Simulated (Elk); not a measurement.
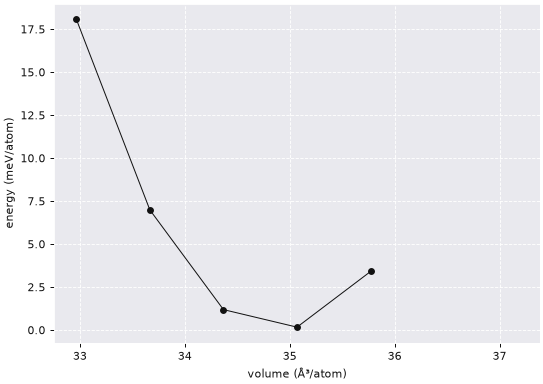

The picture above shows the energy against volume for Bi, space group R-3m (No. 166).

Cell as given: a = 4.729 Å, b = 4.729 Å, c = 4.729 Å, α = 57.30°, β = 57.30°, γ = 57.30°; 2 atoms.

Computed with Elk 11.2.3 (patched build): all-electron LAPW DFT, no spin polarisation; energies at scaled volumes of the given cell, shape and fractions fixed, counted from the fit's minimum, third-order Birch-Murnaghan fit. Level: PBEsol.

- k mesh: 7×7×7
- occupations: Fermi–Dirac
- smearing width: 0.05 eV
- potentials: APW+lo converged
- program settings: rgkmax 10

The points at volume 36.47 Å³/atom and 37.17 Å³/atom are left out of the plot. What values does the calculation give there?

| volume (Å³/atom) | energy (meV/atom) |
| --- | --- |
| 36.47 | 10.39 |
| 37.17 | 20.83 |

Limits of the calculation: spin-orbit coupling left out, heavy elements; shape and atomic fractions are frozen while scaling, which makes layered, chain and framework solids too stiff.

Cost: the PBEsol single point behind this (2 atoms in its input) took 12 min of wall time on 2 threads of Arm Neoverse V1. Command: `OMP_NUM_THREADS=2 elk`. The host was shared with other jobs, which can slow a run.
